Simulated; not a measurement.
Geometry relaxation of CH6GaN

The run: geometry relaxation of CH6GaN. Method and program: RKS PBE0-D4/def2-SVP.

The input holds or restrains some coordinates. Figures and captions count atoms from 1; the log counts them from 0 in places.

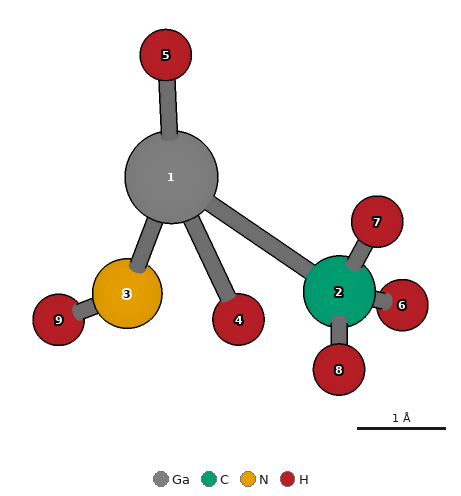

The structure as given in the input (ball-and-stick view, seen at a tilt; atoms are numbered from 1 in the order of the input). Sticks mark near contacts.

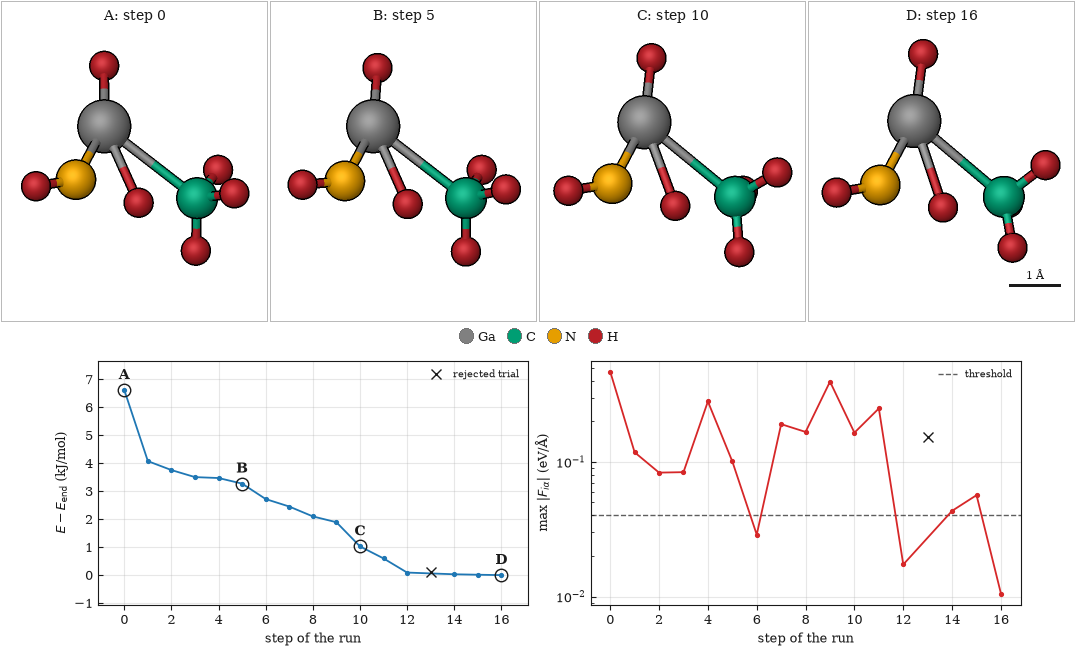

Frames of the restrained relaxation (ball-and-stick view, seen at a tilt) above the curves, on which the letters mark them (the first geometry is step 0 here and step 1 in the log).

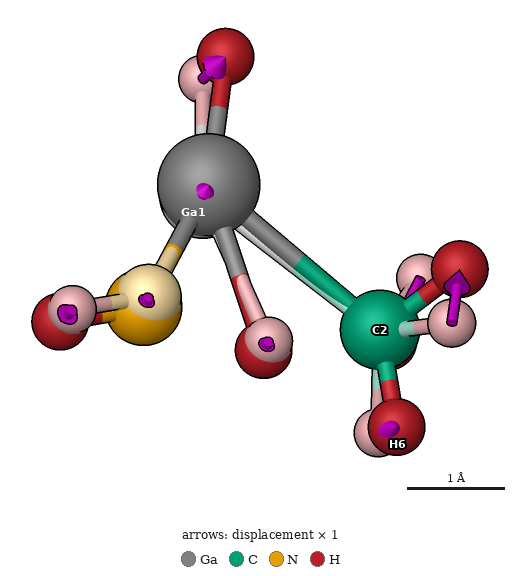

Start (faint) and end (solid) with the displacements as pink arrows, at true length (ball-and-stick view, seen at a tilt). The two geometries are laid on each other by the best rigid fit. The atom that moves furthest after the best rigid fit is H7 (0.79 Å). By element the largest moves are H 0.79 Å, Ga 0.19 Å, N 0.18 Å, C 0.05 Å. Distances before and after: Ga1–H5 1.598 → 1.551 Å, Ga1–H4 1.883 → 1.902 Å, C2–H6 1.092 → 1.107 Å, C2–H8 1.092 → 1.101 Å. Among the angles that change: Ga1–C2–H8 120.2° → 100.8°, Ga1–C2–H7 87.9° → 100.5°, Ga1–C2–H6 123.7° → 133.2°. Over 16 geometry steps the energy falls by 6.62 kJ/mol. Largest force component: 0.47 eV/Å at the start, 0.011 eV/Å at the end. The line search rejected the trial step at point 13 (counted from 0) and went back. (Atoms are counted from 1 in the order of the input.)

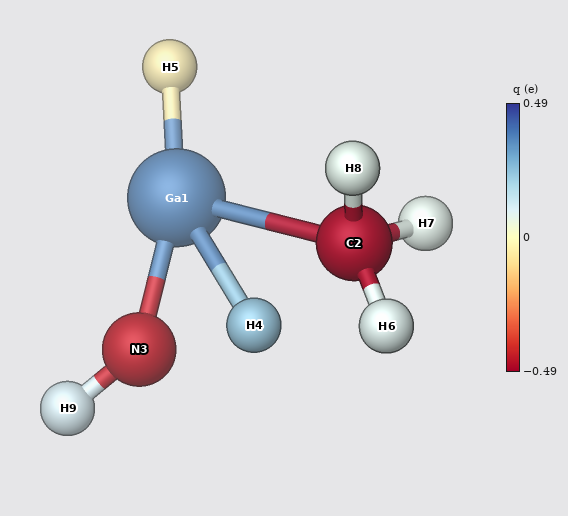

Mulliken charges, as the colour of each atom (ball-and-stick view, seen at a tilt; atoms are numbered from 1 in the order of the input). By element: Ga +0.36, C −0.47, N −0.43 and H −0.05 to +0.23 e.

These pictures come from the run below.

### Input
```yaml
crystal:
  periodic: [false, false, false]
  atoms:
    - {symbol: Ga, position_ang: [-1.275200, -0.011400, -0.221300]}
    - {symbol: C, position_ang: [0.931400, 0.693400, -0.009400]}
    - {symbol: N, position_ang: [-0.579700, -1.545000, 0.284000]}
    - {symbol: H, position_ang: [0.447600, -0.622200, 0.231000]}
    - {symbol: H, position_ang: [-2.378000, 1.049600, -0.682900]}
    - {symbol: H, position_ang: [1.732800, 0.388900, -0.686200]}
    - {symbol: H, position_ang: [0.609100, 1.677100, -0.372800]}
    - {symbol: H, position_ang: [1.356800, 0.875300, 0.980100]}
    - {symbol: H, position_ang: [-0.844700, -2.505600, 0.477400]}
basis:
  gaussian: {orbitals: def2-SVP}
hamiltonian: {xc: pbe0, dispersion: d4}
relax: {f_tol: 0.04, max_steps: 150, escape_saddle: false, constraints: [{distance: [1, 3]}, {distance: [0, 1]}, {distance: [2, 3]}]}
```

Launched with:
```bash
dft run in.yaml --threads 4 --pin off --events-out ev --progress --plain --max-ram 9574MiB
```

### The program's output
```
Functional definition: PBE0
  name "PBE0"
  cite "Adamo & Barone, J. Chem. Phys. 110, 6158 (1999) doi:10.1063/1.478522"
  cite "Perdew, Burke & Ernzerhof, Phys. Rev. Lett. 77, 3865 (1996) doi:10.1103/PhysRevLett.77.3865"
  parent pbe
  parameter a = 0.25
  parameter kappa = 0.804
  parameter beta = 0.06672455060314922
  exchange = (1 - a)*pbe_x(kappa = kappa, mu = beta*pi^2/3) + a*exact_x
  correlation = pbe_c(beta = beta)
992 factors; integrals over basis functions are off by at most 3.8e-4 eV
mean field evaluation 1: about -54969.7018 eV, gradient 7.2e1 eV
mean field evaluation 2: about -54908.2603 eV, gradient 1.5e2 eV
mean field evaluation 4: about -54980.7770 eV, gradient 1.5e1 eV
mean field evaluation 8: about -54981.3264 eV, gradient 3.2e-1 eV
mean field evaluation 16: about -54981.3266 eV, gradient 3.5e-5 eV
mean field -54981.32657677 eV, -2020.5264840146 hartree, gradient 3.5e-5 eV, S^2 0.000000; 0 other end points of the search recorded, 0 dependent functions left out
the calculation of the forces begins
reference -54981.32660561 eV, -2020.5264850744 hartree; 25, 25 occupied and 65, 65 virtual orbitals, 992 factors
relax step   1: F+E_penalty+E_count = -54981.44757911 eV  Δ(F+E_penalty+E_count) = +0.000e0 eV  max|allowed force component| = 4.681e-1 eV/Å  Δτ_max = 0.0000 Å  (27 SCF iters, accepted)
  distance C 1 - H 3 held at 1.422202 Å   reaction = +3.1248e-2 eV/Å
  distance Ga 0 - C 1 held at 2.326097 Å   reaction = +4.1232e-1 eV/Å
  distance N 2 - H 3 held at 1.381924 Å   reaction = +1.3259e0 eV/Å
these checks for a lower state are left out or cut short: starts, cluster_reference, orbital_swaps, neighbouring_geometries, increment
992 factors; integrals over basis functions are off by at most 3.7e-4 eV
mean field -54981.35241647 eV, -2020.5274336059 hartree, gradient 6.7e-5 eV, S^2 0.000000; 0 other end points of the search recorded, 0 dependent functions left out
[... from here on the field's lines of each further geometry are left out, up to the last ...]
relax step   2: F+E_penalty+E_count = -54981.47391010 eV  Δ(F+E_penalty+E_count) = -2.633e-2 eV  max|allowed force component| = 1.178e-1 eV/Å  Δτ_max = 0.0469 Å  (28 SCF iters, accepted)
relax step   3: F+E_penalty+E_count = -54981.47721995 eV  Δ(F+E_penalty+E_count) = -3.310e-3 eV  max|allowed force component| = 8.322e-2 eV/Å  Δτ_max = 0.0260 Å  (26 SCF iters, accepted)
relax step   4: F+E_penalty+E_count = -54981.47982892 eV  Δ(F+E_penalty+E_count) = -2.609e-3 eV  max|allowed force component| = 8.387e-2 eV/Å  Δτ_max = 0.0266 Å  (26 SCF iters, accepted)
relax step   5: F+E_penalty+E_count = -54981.48016668 eV  Δ(F+E_penalty+E_count) = -3.378e-4 eV  max|allowed force component| = 2.809e-1 eV/Å  Δτ_max = 0.0291 Å  (26 SCF iters, accepted)
relax step   6: F+E_penalty+E_count = -54981.48224350 eV  Δ(F+E_penalty+E_count) = -2.077e-3 eV  max|allowed force component| = 1.008e-1 eV/Å  Δτ_max = 0.0340 Å  (27 SCF iters, accepted)
relax step   7: F+E_penalty+E_count = -54981.48796532 eV  Δ(F+E_penalty+E_count) = -5.722e-3 eV  max|allowed force component| = 2.883e-2 eV/Å  Δτ_max = 0.1469 Å  (30 SCF iters, accepted)
relax step   8: F+E_penalty+E_count = -54981.49073698 eV  Δ(F+E_penalty+E_count) = -2.772e-3 eV  max|allowed force component| = 1.906e-1 eV/Å  Δτ_max = 0.0930 Å  (26 SCF iters, accepted)
relax step   9: F+E_penalty+E_count = -54981.49439123 eV  Δ(F+E_penalty+E_count) = -3.654e-3 eV  max|allowed force component| = 1.669e-1 eV/Å  Δτ_max = 0.0508 Å  (26 SCF iters, accepted)
relax step  10: F+E_penalty+E_count = -54981.49654553 eV  Δ(F+E_penalty+E_count) = -2.154e-3 eV  max|allowed force component| = 3.944e-1 eV/Å  Δτ_max = 0.1692 Å  (29 SCF iters, accepted)
relax step  11: F+E_penalty+E_count = -54981.50550831 eV  Δ(F+E_penalty+E_count) = -8.963e-3 eV  max|allowed force component| = 1.647e-1 eV/Å  Δτ_max = 0.0416 Å  (27 SCF iters, accepted)
relax step  12: F+E_penalty+E_count = -54981.50996457 eV  Δ(F+E_penalty+E_count) = -4.456e-3 eV  max|allowed force component| = 2.493e-1 eV/Å  Δτ_max = 0.1326 Å  (30 SCF iters, accepted)
relax step  13: F+E_penalty+E_count = -54981.51520544 eV  Δ(F+E_penalty+E_count) = -5.241e-3 eV  max|allowed force component| = 1.730e-2 eV/Å  Δτ_max = 0.0570 Å  (27 SCF iters, accepted)
relax step  14: F+E_penalty+E_count = -54981.51514193 eV  Δ(F+E_penalty+E_count) = +6.351e-5 eV  max|allowed force component| = 1.529e-1 eV/Å  Δτ_max = 0.0725 Å  (26 SCF iters, rejected (line search))
relax step  15: F+E_penalty+E_count = -54981.51583895 eV  Δ(F+E_penalty+E_count) = -6.335e-4 eV  max|allowed force component| = 4.329e-2 eV/Å  Δτ_max = 0.0353 Å  (27 SCF iters, accepted)
relax step  16: F+E_penalty+E_count = -54981.51600798 eV  Δ(F+E_penalty+E_count) = -1.690e-4 eV  max|allowed force component| = 5.660e-2 eV/Å  Δτ_max = 0.0296 Å  (27 SCF iters, accepted)
the calculation of the forces begins
reference -54981.39460275 eV, -2020.5289839234 hartree; 25, 25 occupied and 65, 65 virtual orbitals, 992 factors
relax step  17: F+E_penalty+E_count = -54981.51615175 eV  Δ(F+E_penalty+E_count) = -1.438e-4 eV  max|allowed force component| = 1.051e-2 eV/Å  Δτ_max = 0.0097 Å  (25 SCF iters, accepted)
  distance C 1 - H 3 held at 1.422202 Å   reaction = -2.4886e-1 eV/Å
  distance Ga 0 - C 1 held at 2.326097 Å   reaction = +7.0420e-1 eV/Å
  distance N 2 - H 3 held at 1.381924 Å   reaction = +1.0306e0 eV/Å
992 factors; integrals over basis functions are off by at most 7.5e-4 eV
mean field -54981.39457423 eV, -2020.5289828751 hartree, gradient 2.3e-5 eV, S^2 0.000000; 1 other end points of the search recorded, 0 dependent functions left out
the calculation of the forces begins
reference -54981.39460275 eV, -2020.5289839234 hartree; 25, 25 occupied and 65, 65 virtual orbitals, 992 factors
Total energy: -54981.51618028 eV, -2020.5334518150 hartree
Atom 0 at    -1.310448     0.007461    -0.007895 Å, force     0.666361     0.213491    -0.009838 eV/Å
Atom 1 at     0.903784     0.719231    -0.043787 Å, force    -0.600432     0.020618    -0.006759 eV/Å
Atom 2 at    -0.540530    -1.565851     0.105182 Å, force     0.754238     0.701410    -0.046965 eV/Å
Atom 3 at     0.479299    -0.635178     0.045918 Å, force    -0.831295    -0.934484     0.057247 eV/Å
Atom 4 at    -2.386698     1.121285    -0.089700 Å, force     0.010511    -0.007031    -0.000053 eV/Å
Atom 5 at     1.872562     0.184759    -0.012472 Å, force    -0.003241     0.002061     0.001671 eV/Å
Atom 6 at     0.913399     1.296349    -0.982279 Å, force     0.000194     0.000319     0.004436 eV/Å
Atom 7 at     0.912975     1.405700     0.817561 Å, force     0.004678     0.006251    -0.001103 eV/Å
Atom 8 at    -0.844243    -2.533656     0.167372 Å, force    -0.001013    -0.002635     0.001364 eV/Å
Dipole moment:    -0.175380     0.163264    -0.013878 e Å
```

### Trajectory as extended XYZ (Å, eV, eV/Å), 12 of the 17 frames kept, from step=1 to step=17
```
9
Properties=species:S:1:pos:R:3:forces:R:3 step=1 energy=-54981.44758
Ga   -1.2752   -0.0114   -0.2213    0.0662   0.4379  -0.1126
C     0.9314    0.6934   -0.0094   -0.6439  -0.1557   0.0021
N    -0.5797   -1.5450    0.2840    1.0052   0.9022  -0.0500
H     0.4476   -0.6222    0.2310   -0.8010  -1.0092   0.0921
H    -2.3780    1.0496   -0.6829    0.4681  -0.3814   0.1812
H     1.7328    0.3889   -0.6862    0.1599  -0.1501  -0.2546
H     0.6091    1.6771   -0.3728   -0.1593   0.3078  -0.1411
H     1.3568    0.8753    0.9801    0.0515   0.0372   0.3105
H    -0.8447   -2.5056    0.4774   -0.1467   0.0113  -0.0276
9
Properties=species:S:1:pos:R:3:forces:R:3 step=2 energy=-54981.47391
Ga   -1.2775   -0.0128   -0.2241    0.4852   0.1590   0.0604
C     0.9270    0.6960   -0.0042   -0.5164  -0.0660  -0.0738
N    -0.5759   -1.5401    0.2830    0.9598   0.7417  -0.0193
H     0.4589   -0.6255    0.2353   -0.9119  -0.8974   0.0778
H    -2.3330    1.0391   -0.6749    0.0751  -0.0437   0.0236
H     1.7174    0.3795   -0.6997    0.0504   0.0029  -0.0485
H     0.5845    1.6788   -0.3765   -0.0367   0.0721  -0.0401
H     1.3554    0.8830    0.9904    0.0122   0.0218   0.0509
H    -0.8568   -2.4979    0.4708   -0.1178   0.0097  -0.0310
9
Properties=species:S:1:pos:R:3:forces:R:3 step=4 energy=-54981.47983
Ga   -1.2743   -0.0235   -0.2121    0.5346   0.1065   0.0764
C     0.9291    0.6914   -0.0003   -0.4267  -0.0321  -0.0536
N    -0.5673   -1.5499    0.2804    0.7202   0.5186   0.0031
H     0.4642   -0.6311    0.2393   -0.6943  -0.6463   0.0330
H    -2.2961    1.0462   -0.6520   -0.0617   0.0737  -0.0278
H     1.7335    0.3857   -0.6906   -0.0360   0.0314   0.0470
H     0.5519    1.6555   -0.4057    0.0235  -0.0839   0.0223
H     1.3492    0.9259    0.9921   -0.0328  -0.0174  -0.0803
H    -0.8901   -2.5002    0.4488   -0.0269   0.0493  -0.0201
9
Properties=species:S:1:pos:R:3:forces:R:3 step=5 energy=-54981.48017
Ga   -1.2756   -0.0235   -0.2023    0.5378   0.0938   0.0780
C     0.9284    0.6920    0.0004   -0.4321  -0.1365  -0.0977
N    -0.5644   -1.5530    0.2789    0.7749   0.8699  -0.0773
H     0.4656   -0.6330    0.2303   -0.6657  -0.6268   0.0417
H    -2.2979    1.0510   -0.6333   -0.0507   0.0591  -0.0200
H     1.7454    0.3758   -0.6703   -0.0391   0.0266   0.0430
H     0.5569    1.6433   -0.4316   -0.0040  -0.0095  -0.0113
H     1.3314    0.9442    0.9924   -0.0007   0.0043   0.0053
H    -0.8897   -2.4966    0.4354   -0.1204  -0.2809   0.0383
9
Properties=species:S:1:pos:R:3:forces:R:3 step=7 energy=-54981.48797
Ga   -1.2827   -0.0123   -0.1515    0.4815   0.1563   0.0366
C     0.9272    0.6972    0.0022   -0.4938  -0.0957  -0.0478
N    -0.5571   -1.5574    0.2516    0.6636   0.5738  -0.0381
H     0.4713   -0.6361    0.1946   -0.6356  -0.6498   0.0448
H    -2.3264    1.0713   -0.5239    0.0115   0.0174   0.0090
H     1.8013    0.3110   -0.5495   -0.0198   0.0010   0.0285
H     0.6073    1.5830   -0.5819    0.0048  -0.0130  -0.0119
H     1.2444    1.0568    0.9923   -0.0102  -0.0002  -0.0152
H    -0.8852   -2.5134    0.3659   -0.0021   0.0103  -0.0059
9
Properties=species:S:1:pos:R:3:forces:R:3 step=8 energy=-54981.49074
Ga   -1.2876   -0.0161   -0.1288    0.5316   0.1720   0.0420
C     0.9226    0.6974    0.0003   -0.4424   0.0431  -0.0762
N    -0.5476   -1.5659    0.2355    0.5792   0.6634  -0.0607
H     0.4778   -0.6411    0.1830   -0.6133  -0.5767   0.0076
H    -2.3178    1.0971   -0.4569    0.0135  -0.0285   0.0119
H     1.8305    0.2845   -0.4833   -0.1279   0.0710   0.1059
H     0.6218    1.5413   -0.6638    0.0825  -0.1906   0.1299
H     1.1865    1.1214    0.9858   -0.0161  -0.0576  -0.1754
H    -0.8863   -2.5185    0.3281   -0.0069  -0.0963   0.0150
9
Properties=species:S:1:pos:R:3:forces:R:3 step=10 energy=-54981.49655
Ga   -1.3037   -0.0014   -0.0768    0.6745   0.1079   0.0535
C     0.9091    0.7122   -0.0054   -0.2815   0.1311  -0.3699
N    -0.5429   -1.5669    0.1721    0.6626   0.7472  -0.0283
H     0.4775   -0.6357    0.1346   -0.7644  -0.8033   0.0299
H    -2.3548    1.1155   -0.3024   -0.0071  -0.0102   0.0052
H     1.8646    0.2014   -0.2926   -0.3944   0.2632   0.1574
H     0.7318    1.4501   -0.8310    0.1298  -0.3248   0.3841
H     1.0721    1.2557    0.9445   -0.0061  -0.0975  -0.2196
H    -0.8537   -2.5308    0.2570   -0.0134  -0.0136  -0.0124
9
Properties=species:S:1:pos:R:3:forces:R:3 step=11 energy=-54981.50551
Ga   -1.3054   -0.0015   -0.0638    0.6450   0.1588  -0.0050
C     0.9086    0.7104   -0.0169   -0.4366   0.1270  -0.1109
N    -0.5448   -1.5671    0.1741    0.6887   0.7394  -0.0349
H     0.4756   -0.6359    0.1332   -0.7494  -0.8357  -0.0454
H    -2.3655    1.1095   -0.2800    0.0070  -0.0073   0.0111
H     1.8686    0.2110   -0.2662   -0.1477   0.0382   0.0844
H     0.7695    1.4389   -0.8446   -0.0214  -0.1647   0.1444
H     1.0518    1.2660    0.9243    0.0189  -0.0265  -0.0655
H    -0.8583   -2.5311    0.2399   -0.0044  -0.0293   0.0218
9
Properties=species:S:1:pos:R:3:forces:R:3 step=13 energy=-54981.51521
Ga   -1.3112    0.0059   -0.0224    0.6634   0.2281  -0.0040
C     0.9021    0.7212   -0.0342   -0.5683   0.0273  -0.0183
N    -0.5421   -1.5643    0.1265    0.7762   0.7079  -0.0478
H     0.4762   -0.6321    0.0650   -0.8319  -0.9651   0.0669
H    -2.3870    1.1144   -0.1481   -0.0039   0.0036   0.0049
H     1.8657    0.1779   -0.0853   -0.0089   0.0067   0.0068
H     0.8752    1.3417   -0.9450   -0.0083  -0.0073  -0.0024
H     0.9630    1.3687    0.8543   -0.0163  -0.0052  -0.0039
H    -0.8419   -2.5333    0.1891   -0.0020   0.0040  -0.0021
9
Properties=species:S:1:pos:R:3:forces:R:3 step=14 energy=-54981.51514 accepted=F
Ga   -1.3112    0.0095   -0.0093    0.6610   0.2236  -0.0067
C     0.9029    0.7218   -0.0447   -0.4665   0.0154  -0.0028
N    -0.5411   -1.5633    0.1068    0.7839   0.7105  -0.0551
H     0.4786   -0.6328    0.0424   -0.8551  -0.9762   0.0697
H    -2.3937    1.1179   -0.0902    0.0160  -0.0082  -0.0013
H     1.8711    0.1744   -0.0132   -0.1529   0.1058  -0.0034
H     0.9181    1.3008   -0.9848    0.0057  -0.0333   0.0888
H     0.9152    1.4044    0.8232    0.0133  -0.0408  -0.0886
H    -0.8398   -2.5326    0.1697   -0.0053   0.0032  -0.0006
9
Properties=species:S:1:pos:R:3:forces:R:3 step=16 energy=-54981.51601
Ga   -1.3115    0.0068   -0.0098    0.6706   0.2264  -0.0087
C     0.9023    0.7200   -0.0428   -0.5389   0.0319   0.0020
N    -0.5406   -1.5656    0.1083    0.7620   0.7034  -0.0492
H     0.4790   -0.6348    0.0475   -0.8432  -0.9459   0.0615
H    -2.3871    1.1210   -0.0971    0.0089  -0.0114   0.0007
H     1.8713    0.1811   -0.0213   -0.0566   0.0366  -0.0003
H     0.9094    1.3033   -0.9786   -0.0010  -0.0168   0.0276
H     0.9198    1.4021    0.8234   -0.0003  -0.0219  -0.0344
H    -0.8427   -2.5339    0.1703   -0.0016  -0.0023   0.0007
9
Properties=species:S:1:pos:R:3:forces:R:3 step=17 energy=-54981.51615
Ga   -1.3104    0.0075   -0.0079    0.6664   0.2135  -0.0098
C     0.9038    0.7192   -0.0438   -0.6004   0.0206  -0.0068
N    -0.5405   -1.5659    0.1052    0.7542   0.7014  -0.0470
H     0.4793   -0.6352    0.0459   -0.8313  -0.9345   0.0572
H    -2.3867    1.1213   -0.0897    0.0105  -0.0070  -0.0001
H     1.8726    0.1848   -0.0125   -0.0032   0.0021   0.0017
H     0.9134    1.2963   -0.9823    0.0002   0.0003   0.0044
H     0.9130    1.4057    0.8176    0.0047   0.0063  -0.0011
H    -0.8442   -2.5337    0.1674   -0.0010  -0.0026   0.0014
```

### Summary

- outcome: converged under the restraints of the input
- total energy: −54981.5162 eV
- mean-field energy: −54981.3946 eV
- dispersion energy: −0.1216 eV
- SCF solution under orbital rotations: stable
- largest force (length of the vector) at the end, held atoms and coordinates included: 1.252 eV/Å
- dipole moment: 1.15 D
- hardware: 4 threads of Arm Neoverse V2, 23 GiB of memory available, shared host
- wall time: 17 s (CPU time 55 s)
- peak memory: 0.18 GiB
